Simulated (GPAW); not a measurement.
# Bands of LiBr along high-symmetry lines with and without spin–orbit coupling

LiBr, cubic, space group Fm3̄m (No. 225), with a = 5.501 Å. Bands by PBE in GPAW; spin–orbit coupling was added to the finished states, not iterated to self-consistency. Each panel has its zero at its own valence-band top.

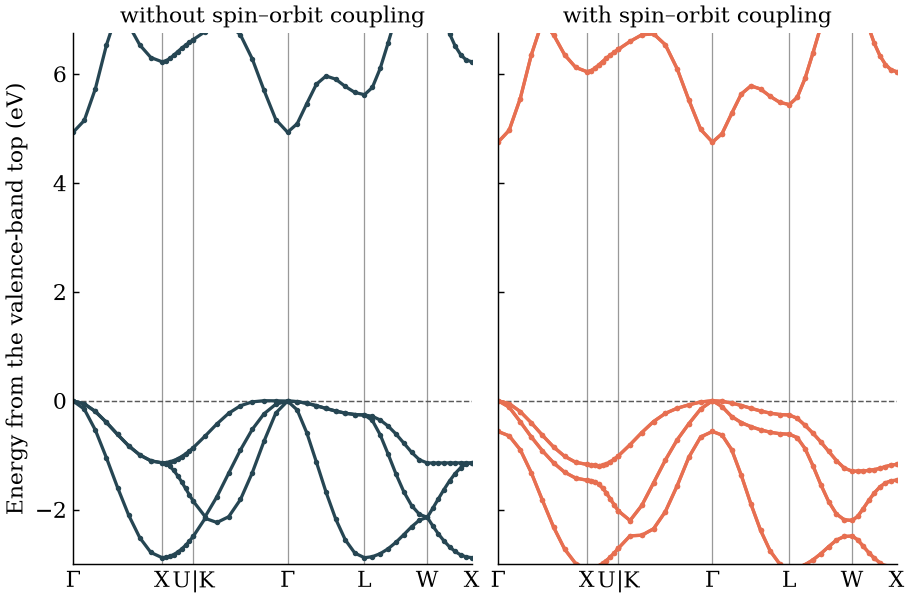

With spin–orbit coupling the gap on this path goes from 4.93 to 4.75 eV.

Unless a measurement is named, the values are calculated.

Wall times in the study that this comes from, which may hold more runs than are used here (GPAW, PBE, LiBr, 2 atoms, cutoff 600 eV), all on 4 MPI ranks of Arm Neoverse V1, shared host:

| run | k-mesh | wall time |
| --- | --- | --- |
| SCF | 8×8×8 | 5.7 s |
| bands | – | 6.5 s |

Each time is that of one step. Some steps read the files of earlier runs, which need not all be listed here.
